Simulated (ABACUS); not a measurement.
## Sn: band-structure run

- system: Sn (Fd-3m, 2 atoms in the cell)
- method: Kohn-Sham DFT of a periodic cell, r2SCAN, SG15 ONCV 1.2 PBE, no spin polarisation (ABACUS 3.10.1)

The structure derives from an entry of the Crystallography Open Database. It belongs to a series of runs on one base structure; here: bands on the converged density.

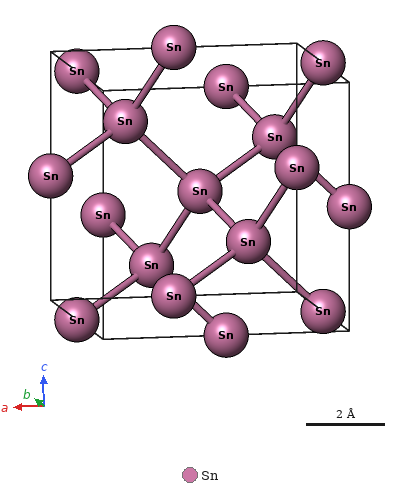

Figure 1. The input geometry (ball-and-stick view of the cell 4 times as large as that of the calculation, set on its symmetry axes, seen at an oblique angle). Near neighbours in the crystal (not all of them lie inside the picture): Sn has 4 Sn at 2.80 Å.

**Input**
```
INPUT_PARAMETERS
suffix              Sn
calculation         nscf
basis_type          pw
pseudo_dir          ./
symmetry            -1
dft_functional      MGGA_X_R2SCAN+MGGA_C_R2SCAN
ecutwfc             84.0
pseudo_rcut         10
nspin               1
nbands              24
ks_solver           dav
smearing_method     fd
smearing_sigma      0.00367493
scf_thr             1e-08
scf_nmax            100
mixing_type         broyden
mixing_beta         0.7
mixing_tau          1
init_chg            file
pw_diag_thr         1e-07
out_band            1
kpar                4
```

**File STRU**
```
ATOMIC_SPECIES
Sn 118.7100 Sn_ONCV_PBE-1.2.upf

LATTICE_CONSTANT
1.8897261246

LATTICE_VECTORS
4.5726372400 0.0000000000 0.0000000000
2.2863186200 3.9600200121 0.0000000000
2.2863186200 1.3200066707 3.7335426723

ATOMIC_POSITIONS
Direct

Sn
0.0
2
0.7500000000 0.7500000000 0.7500000000 1 1 1
0.5000000000 0.5000000000 0.5000000000 1 1 1
```

**File KPT**
```
K_POINTS
12
Line
0.00000000 0.00000000 0.00000000 10 // G
0.50000000 0.00000000 0.50000000 10 // X
0.50000000 0.25000000 0.75000000 10 // W
0.37500000 0.37500000 0.75000000 10 // K
0.00000000 0.00000000 0.00000000 10 // G
0.50000000 0.50000000 0.50000000 10 // L
0.62500000 0.25000000 0.62500000 10 // U
0.50000000 0.25000000 0.75000000 10 // W
0.50000000 0.50000000 0.50000000 10 // L
0.37500000 0.37500000 0.75000000 1 // K
0.62500000 0.25000000 0.62500000 10 // U
0.50000000 0.00000000 0.50000000 1 // X
```

Run on 4 threads of Intel Xeon @ 2.50GHz (Skylake/Cascade Lake), 16 GiB of memory available, shared host.

Run as:
```bash
OMP_NUM_THREADS=1 mpirun -np 4 abacus > log
```

**Output**
```
ABACUS v3.10.1

               Atomic-orbital Based Ab-initio Computation at UStc

 ------------------------------------------------------------------------------------

 READING GENERAL INFORMATION
                           global_out_dir = OUT.Sn/
                           global_in_card = INPUT
                               pseudo_dir = ./
                              orbital_dir =
                                    DSIZE = 4
                                    GSIZE = 1

 READING UNITCELL INFORMATION
                                    ntype = 1
                  lattice constant (Bohr) = 1.88973
              lattice constant (Angstrom) = 1

 READING ATOM TYPE 1
                               atom label = Sn
                      L=0, number of zeta = 1
                      L=1, number of zeta = 1
                      L=2, number of zeta = 1
             number of atom for this type = 2

                        TOTAL ATOM NUMBER = 2
DIRECT COORDINATES
    atom                   x                   y                   z     mag                  vx                  vy                  vz
taud_Sn1            0.7500000000        0.7500000000        0.7500000000  0.0000        0.0000000000        0.0000000000        0.0000000000
taud_Sn2            0.5000000000        0.5000000000        0.5000000000  0.0000        0.0000000000        0.0000000000        0.0000000000

                          Volume (Bohr^3) = 456.228
                             Volume (A^3) = 67.6059

 Lattice vectors: (Cartesian coordinate: in unit of a_0)
             +4.57264                  +0                  +0
             +2.28632            +3.96002                  +0
             +2.28632            +1.32001            +3.73354
 Reciprocal vectors: (Cartesian coordinate: in unit of 2 pi/a_0)
            +0.218692           -0.126262          -0.0892807
                   -0           +0.252524          -0.0892807
                   +0                  -0           +0.267842
 The esolver type has been set to : ksdft_pw

                PAO radial cut off (Bohr) = 10

 Read in pseudopotential file is Sn_ONCV_PBE-1.2.upf
                     pseudopotential type = NC
          exchange-correlation functional = PBE
                 nonlocal core correction = 0
                        valence electrons = 14
                                     lmax = 2
                           number of zeta = 0
                     number of projectors = 6
                           L of projector = 0
                           L of projector = 0
                           L of projector = 1
                           L of projector = 1
                           L of projector = 2
                           L of projector = 2
 XC functional updated to : MGGA_X_R2SCAN+MGGA_C_R2SCAN
          exchange-correlation functional = MGGA_X_R2SCAN+MGGA_C_R2SCAN
     initial pseudo atomic orbital number = 0

 SETUP THE ELECTRONS NUMBER
            electron number of element Sn = 14
      total electron number of element Sn = 28
            AUTOSET number of electrons:  = 28
                           occupied bands = 14
                                   NBANDS = 24
                                   NLOCAL = 18

%%%%%%%%%%%%%%%%%%%%%%%%%%%%%%%%%%%%%%%%%%%%%%%%%%%%%%%%%%%%%%%%%%%%%%%%%%%%%%%%%%%%%%%%%%%%%%%%%%%%%%%%%%
 Warning: the number of valence electrons in pseudopotential > 4 for Sn: [Kr] 4d10 5s2 5p2
 Pseudopotentials with additional electrons can yield (more) accurate outcomes, but may be less efficient.
 If you're confident that your chosen pseudopotential is appropriate, you can safely ignore this warning.
%%%%%%%%%%%%%%%%%%%%%%%%%%%%%%%%%%%%%%%%%%%%%%%%%%%%%%%%%%%%%%%%%%%%%%%%%%%%%%%%%%%%%%%%%%%%%%%%%%%%%%%%%%

 SETUP THE PLANE WAVE BASIS
 energy cutoff for charge/potential (unit:Ry) = 336
            fft grid for charge/potential = [ 54, 54, 54 ]
                        fft grid division = [ 1, 1, 1 ]
        big fft grid for charge/potential = [ 54, 54, 54 ]
                                     nbxx = 157464
                                     nrxx = 157464

 SETUP PLANE WAVES FOR CHARGE/POTENTIAL
                    number of plane waves = 47447
                         number of sticks = 1735

 PARALLEL PW FOR CHARGE/POTENTIAL
     PROC   COLUMNS(POT)             PW
        1           1735          47447
 --------------- sum -------------------
        1           1735          47447
                            number of |g| = 426
                                  max |g| = 30.3219
                                  min |g| = 0

----------- Double Check Mixing Parameters Begin ------------
mixing_type: broyden
mixing_beta: 0.7
mixing_gg0: 1
mixing_gg0_min: 0.1
mixing_ndim: 8
----------- Double Check Mixing Parameters End ------------

 SETUP K-POINTS
                                    nspin = 1
                                   nkstot = 102
K-POINTS DIRECT COORDINATES
 KPOINTS    DIRECT_X    DIRECT_Y    DIRECT_Z  WEIGHT
       1  0.00000000  0.00000000  0.00000000  1.0000
       2  0.05000000  0.00000000  0.05000000  1.0000
       3  0.10000000  0.00000000  0.10000000  1.0000
       4  0.15000000  0.00000000  0.15000000  1.0000
       5  0.20000000  0.00000000  0.20000000  1.0000
       6  0.25000000  0.00000000  0.25000000  1.0000
       7  0.30000000  0.00000000  0.30000000  1.0000
       8  0.35000000  0.00000000  0.35000000  1.0000
       9  0.40000000  0.00000000  0.40000000  1.0000
      10  0.45000000  0.00000000  0.45000000  1.0000
      11  0.50000000  0.00000000  0.50000000  1.0000
      12  0.50000000  0.02500000  0.52500000  1.0000
      13  0.50000000  0.05000000  0.55000000  1.0000
      14  0.50000000  0.07500000  0.57500000  1.0000
      15  0.50000000  0.10000000  0.60000000  1.0000
      16  0.50000000  0.12500000  0.62500000  1.0000
      17  0.50000000  0.15000000  0.65000000  1.0000
      18  0.50000000  0.17500000  0.67500000  1.0000
      19  0.50000000  0.20000000  0.70000000  1.0000
      20  0.50000000  0.22500000  0.72500000  1.0000
      21  0.50000000  0.25000000  0.75000000  1.0000
      22  0.48750000  0.26250000  0.75000000  1.0000
      23  0.47500000  0.27500000  0.75000000  1.0000
      24  0.46250000  0.28750000  0.75000000  1.0000
      25  0.45000000  0.30000000  0.75000000  1.0000
      26  0.43750000  0.31250000  0.75000000  1.0000
      27  0.42500000  0.32500000  0.75000000  1.0000
      28  0.41250000  0.33750000  0.75000000  1.0000
      29  0.40000000  0.35000000  0.75000000  1.0000
      30  0.38750000  0.36250000  0.75000000  1.0000
[... 72 further k points ...]

           k-point number in this process = 26
       minimum distributed K point number = 25

[... K-POINTS CARTESIAN COORDINATES: 26 rows ...]

[... K-POINTS DIRECT COORDINATES: 26 rows ...]

 SETUP PLANE WAVES FOR WAVE FUNCTIONS
     energy cutoff for wavefunc (unit:Ry) = 84
              fft grid for wave functions = [ 54, 54, 54 ]
                    number of plane waves = 7119
                         number of sticks = 499

 PARALLEL PW FOR WAVE FUNCTIONS
     PROC   COLUMNS(POT)             PW
        1            499           7119
 --------------- sum -------------------
        1            499           7119

 SETUP NONLOCAL PSEUDOPOTENTIALS IN PLANE WAVE BASIS
 Sn non-local projectors:
 projector 1 L=0
 projector 2 L=0
 projector 3 L=1
 projector 4 L=1
 projector 5 L=2
 projector 6 L=2
      TOTAL NUMBER OF NONLOCAL PROJECTORS = 36

 Init Non-Local PseudoPotential table :
 Init Non-Local-Pseudopotential done.

                                     npwx = 5961

 -------------------------------------------
 NONSELF-CONSISTENT
 -------------------------------------------
                                 init_chg = file
 try to read charge from file
 Read in the charge density: OUT.Sn//Sn-CHARGE-DENSITY.restart
 try to read kinetic energy density from file
 Read in the kinetic energy density: OUT.Sn//Sn-TAU-DENSITY.restart

 PW ALGORITHM --------------- ION=   1  ELEC=   1--------------------------------

 k(1/102) Iter steps (avg)=13 threshold=1e-07
 k(2/102) Iter steps (avg)=15 threshold=1e-07
 k(3/102) Iter steps (avg)=14 threshold=1e-07
 k(4/102) Iter steps (avg)=14 threshold=1e-07
 k(5/102) Iter steps (avg)=13 threshold=1e-07
 k(6/102) Iter steps (avg)=14 threshold=1e-07
 k(7/102) Iter steps (avg)=15 threshold=1e-07
 k(8/102) Iter steps (avg)=20 threshold=1e-07
 k(9/102) Iter steps (avg)=20 threshold=1e-07
 k(10/102) Iter steps (avg)=16 threshold=1e-07
 k(11/102) Iter steps (avg)=15 threshold=1e-07
 k(12/102) Iter steps (avg)=15 threshold=1e-07
 k(13/102) Iter steps (avg)=16 threshold=1e-07
 k(14/102) Iter steps (avg)=16 threshold=1e-07
 k(15/102) Iter steps (avg)=18 threshold=1e-07
 k(16/102) Iter steps (avg)=20 threshold=1e-07
 k(17/102) Iter steps (avg)=21 threshold=1e-07
 k(18/102) Iter steps (avg)=22 threshold=1e-07
 k(19/102) Iter steps (avg)=21 threshold=1e-07
 k(20/102) Iter steps (avg)=22 threshold=1e-07
 k(21/102) Iter steps (avg)=21 threshold=1e-07
 k(22/102) Iter steps (avg)=22 threshold=1e-07
 k(23/102) Iter steps (avg)=20 threshold=1e-07
 k(24/102) Iter steps (avg)=19 threshold=1e-07
 k(25/102) Iter steps (avg)=18 threshold=1e-07
 k(26/102) Iter steps (avg)=18 threshold=1e-07
[... levels at 26 k points of this process ...]

 Density error is 0.00000000000
                          Error Threshold = 1.00000000000e-07
----------------------------------------------------------
     Energy           Rydberg                 eV
----------------------------------------------------------
 E_KohnSham     -239.8589039879      -3263.4478102706
 E_KS(sigma->0) -239.8585164236      -3263.4425371877
 E_Harris       -239.8589039879      -3263.4478102706
 E_band         -15.1447646973       -206.0550947522
 E_one_elec     -101.5720633248      -1381.9588188346
 E_Hartree      62.5786997352        851.4268898297
 E_xc           -28.0677856747       -381.8818154181
 E_Ewald        -172.7969795950      -2351.0235196819
 E_entropy(-TS) -0.0007751286        -0.0105461657
 E_descf        0.0000000000         0.0000000000
 E_exx          0.0000000000         0.0000000000
 E_Fermi        0.6857222847         9.3297303172
----------------------------------------------------------

 charge density convergence is achieved
 final etot is -3263.4478103 eV
 EFERMI = 9.3297303172 eV

 STATE ENERGY(eV) AND OCCUPATIONS    NSPIN == 1
 1/26 kpoint (Cartesian) = 0.0000 0.0000 0.0000 (5961 pws)
       1       -12.2538      0.0196078
       2       -12.2538      0.0196078
       3       -12.2538      0.0196078
       4       -12.1755      0.0196078
       5       -12.1755      0.0196078
       6       -11.8156      0.0196078
       7       -11.8156      0.0196078
       8       -11.8156      0.0196078
       9       -11.7868      0.0196078
      10       -11.7868      0.0196078
      11       -1.99501      0.0196078
      12        8.40821      0.0196078
      13        9.35000     0.00784301
      14        9.35000     0.00784301
      15        9.35000     0.00784301
      16        11.6510    1.34895e-22
      17        11.6510    1.34895e-22
      18        11.6510    1.34895e-22
      19        14.7128    3.43305e-49
      20        18.0572    3.06778e-78
      21        18.0572    3.06777e-78
      22        18.4051    2.91740e-81
      23        18.4051    2.91740e-81
      24        18.4051    2.91739e-81

 2/26 kpoint (Cartesian) = 0.010935 -0.0063131 0.0089281 (5949 pws)
       1       -12.2562      0.0196078
       2       -12.2556      0.0196078
       3       -12.2556      0.0196078
       4       -12.1730      0.0196078
       5       -12.1686      0.0196078
       6       -11.8303      0.0196078
       7       -11.8130      0.0196078
       8       -11.8130      0.0196078
       9       -11.7892      0.0196078
      10       -11.7778      0.0196078
      11       -1.96089      0.0196078
      12        7.93024      0.0196078
      13        9.18601      0.0185601
      14        9.18601      0.0185601
      15        9.81166    1.27775e-06
      16        11.5445    1.13435e-21
      17        11.8578    2.15509e-24
      18        11.8578    2.15509e-24
      19        14.8988    8.31608e-51
      20        17.2867    1.51034e-71
      21        18.0872    1.68431e-78
      22        18.4731    7.47955e-82
      23        18.4731    7.47954e-82
      24        19.0286    1.11933e-86

 3/26 kpoint (Cartesian) = 0.021869 -0.012626 0.017856 (5950 pws)
       1       -12.2607      0.0196078
       2       -12.2605      0.0196078
       3       -12.2605      0.0196078
       4       -12.1657      0.0196078
       5       -12.1505      0.0196078
       6       -11.8580      0.0196078
       7       -11.8056      0.0196078
       8       -11.8056      0.0196078
       9       -11.7961      0.0196078
      10       -11.7668      0.0196078
      11       -1.85870      0.0196078
      12        7.16560      0.0196078
      13        8.81185      0.0196072
      14        8.81185      0.0196072
      15        10.5107    1.08292e-12
      16        11.2881    1.91679e-19
      17        12.3596    9.43902e-29
      18        12.3596    9.43901e-29
      19        15.3925    4.28846e-55
      20        16.4309    4.09843e-64
      21        18.1772    2.78258e-79
      22        18.6776    1.25222e-83
      23        18.6776    1.25222e-83
      24        19.5170        0.00000

 4/26 kpoint (Cartesian) = 0.032804 -0.018939 0.026784 (5946 pws)
       1       -12.2679      0.0196078
       2       -12.2679      0.0196078
       3       -12.2636      0.0196078
       4       -12.1538      0.0196078
       5       -12.1253      0.0196078
       6       -11.8910      0.0196078
       7       -11.8075      0.0196078
       8       -11.7944      0.0196078
       9       -11.7944      0.0196078
      10       -11.7610      0.0196078
      11       -1.68895      0.0196078
      12        6.37015      0.0196078
      13        8.37815      0.0196078
      14        8.37815      0.0196078
      15        10.9836    8.45767e-17
      16        11.1322    4.32869e-18
      17        13.0033    2.42336e-34
      18        13.0033    2.42336e-34
      19        15.7698    2.26455e-58
      20        16.0865    4.01544e-61
      21        18.3275    1.37624e-80
      22        19.0192    1.35221e-86
      23        19.0192    1.35221e-86
      24        19.8991        0.00000

 5/26 kpoint (Cartesian) = 0.043738 -0.025252 0.035712 (5930 pws)
       1       -12.2768      0.0196078
       2       -12.2768      0.0196078
       3       -12.2629      0.0196078
       4       -12.1375      0.0196078
       5       -12.0953      0.0196078
       6       -11.9276      0.0196078
       7       -11.8230      0.0196078
       8       -11.7806      0.0196078
       9       -11.7806      0.0196078
      10       -11.7615      0.0196078
      11       -1.45253      0.0196078
      12        5.57589      0.0196078
      13        7.95588      0.0196078
      14        7.95588      0.0196078
      15        10.6952    2.70660e-14
      16        11.5299    1.52092e-21
      17        13.7142    1.62115e-40
      18        13.7142    1.62115e-40
      19        15.4480    1.41176e-55
      20        16.9060    3.06057e-68
      21        18.5386    2.02116e-82
      22        19.4975        0.00000
      23        19.4975        0.00000
      24        20.3181        0.00000

 6/26 kpoint (Cartesian) = 0.054673 -0.031565 0.044640 (5942 pws)
       1       -12.2862      0.0196078
       2       -12.2862      0.0196078
       3       -12.2575      0.0196078
       4       -12.1173      0.0196078
       5       -12.0621      0.0196078
       6       -11.9663      0.0196078
       7       -11.8425      0.0196078
       8       -11.7684      0.0196078
       9       -11.7658      0.0196078
      10       -11.7658      0.0196078
      11       -1.15072      0.0196078
      12        4.79296      0.0196078
      13        7.57541      0.0196078
      14        7.57541      0.0196078
      15        10.4545    3.33528e-12
      16        11.5961    4.04582e-22
      17        14.4575    5.66983e-47
      18        14.4575    5.66983e-47
      19        15.5713    1.19936e-56
      20        17.7965    5.63954e-76
      21        18.8108    8.71952e-85
      22        20.1092        0.00000
      23        20.1092        0.00000
      24        20.8276        0.00000

[... levels at 20 further k points ...]

 --------------------------------------------
 !FINAL_ETOT_IS -3263.447810270569 eV
 --------------------------------------------

 Output bands in file: OUT.Sn/BANDS_1.dat
```

**Standard output**
```
ABACUS v3.10.1

               Atomic-orbital Based Ab-initio Computation at UStc

 dft_functional readin is: MGGA_X_R2SCAN+MGGA_C_R2SCAN
 dft_functional in pseudopot file is: PBE
 Please make sure this is what you need

%%%%%%%%%%%%%%%%%%%%%%%%%%%%%%%%%%%%%%%%%%%%%%%%%%%%%%%%%%%%%%%%%%%%%%%%%%%%%%%%%%%%%%%%%%%%%%%%%%%%%%%%%
 Warning: the number of valence electrons in pseudopotential > 4 for Sn: [Kr] 4d10 5s2 5p2
 Pseudopotentials with additional electrons can yield (more) accurate outcomes, but may be less efficient.
 If you're confident that your chosen pseudopotential is appropriate, you can safely ignore this warning.
%%%%%%%%%%%%%%%%%%%%%%%%%%%%%%%%%%%%%%%%%%%%%%%%%%%%%%%%%%%%%%%%%%%%%%%%%%%%%%%%%%%%%%%%%%%%%%%%%%%%%%%%%

 UNIFORM GRID DIM        : 54 * 54 * 54
 UNIFORM GRID DIM(BIG)   : 54 * 54 * 54
func,idMGGA_X_R2SCAN 497
func,idMGGA_C_R2SCAN 498
 ---------------------------------------------------------
 ---------------------------------------------------------
 SPIN    KPOINTS         PROCESSORS  THREADS
 1       102             4           4
 ---------------------------------------------------------
 Use plane wave basis
 ---------------------------------------------------------
 ELEMENT NATOM       XC
 Sn      2
 ---------------------------------------------------------
 Initial plane wave basis and FFT box
 ---------------------------------------------------------
 -------------------------------------------
 NONSELF-CONSISTENT :
 -------------------------------------------
 START CHARGE      : file
 ITER       ETOT/eV          EDIFF/eV         DRHO         DKIN     TIME/s
 DA1     -3.26344781e+03   0.00000000e+00   0.0000e+00   0.0000e+00 229.24
```

**Summary**

| quantity | value |
| --- | --- |
| outcome | converged |
| space group (tolerance 0.01 Å) | Fd-3m (227) |
| electrons treated | 28 |
| Fermi energy of the self-consistent step | 9.255 eV |
| wall time | 3.8 min (CPU time 15 min) |
| peak memory | 0.68 GiB |
